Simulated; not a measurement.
# Energy cuts through the bands of monolayer 1T-CoS₂

A single sheet of 1T-CoS₂, cut from the crystal (space group R3̄m), with relaxed atoms (a = 3.093 Å in the plane). On the left, the states along lines of the zone; on the right, cuts at fixed wave vector, each scaled to its own maximum. Taken from an LDA calculation by the program (a plane-wave cutoff of 420 eV and 18 × 18 × 1 k-points). Zero is the Fermi level.

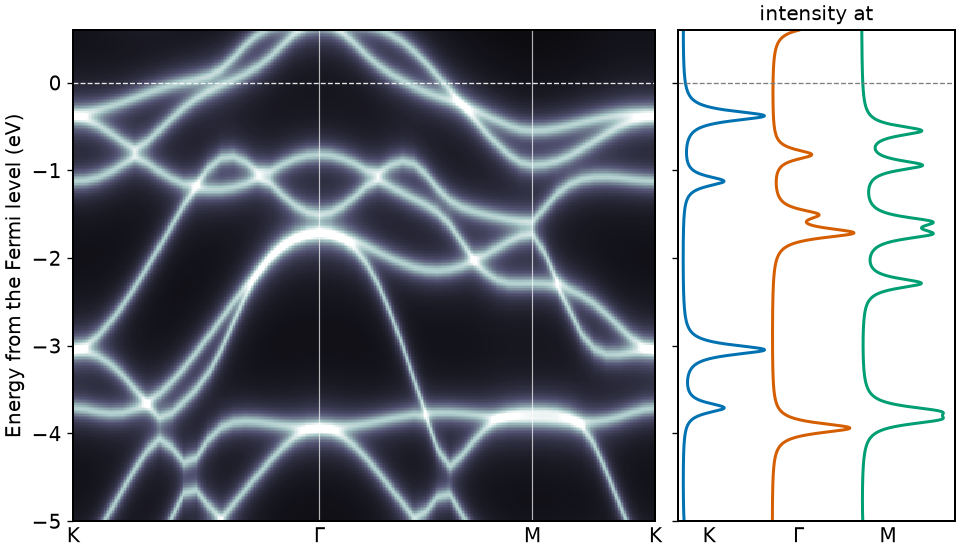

Bands cross the Fermi level on this path, so the sheet is a metal in this calculation. The curve at Γ has its uppermost filled peaks at −0.82, −1.51, −1.71 and −3.94 eV.

For this picture levels are drawn 140 meV wide (full width at half height), and joined by number between the computed points, so a crossing can look like a narrow gap; bright means much weight. The map holds no matrix elements and no lifetime beyond the drawn width, so a measured spectrum would differ in brightness. Photoemission itself sees only the part below zero. Whether CoS₂ takes this crystal structure at room conditions isn't tested here. Spin–orbit coupling is left out.

Run time: 6.9 s on 4 threads of Intel Xeon Platinum 8375C at 2.90GHz (Ice Lake), shared host (SCF, states at listed k-points, fields at the nuclei and DOS, LDA, spin-polarised, CoS2, 3 atoms, k-mesh 18×18×1, cutoff 420 eV).
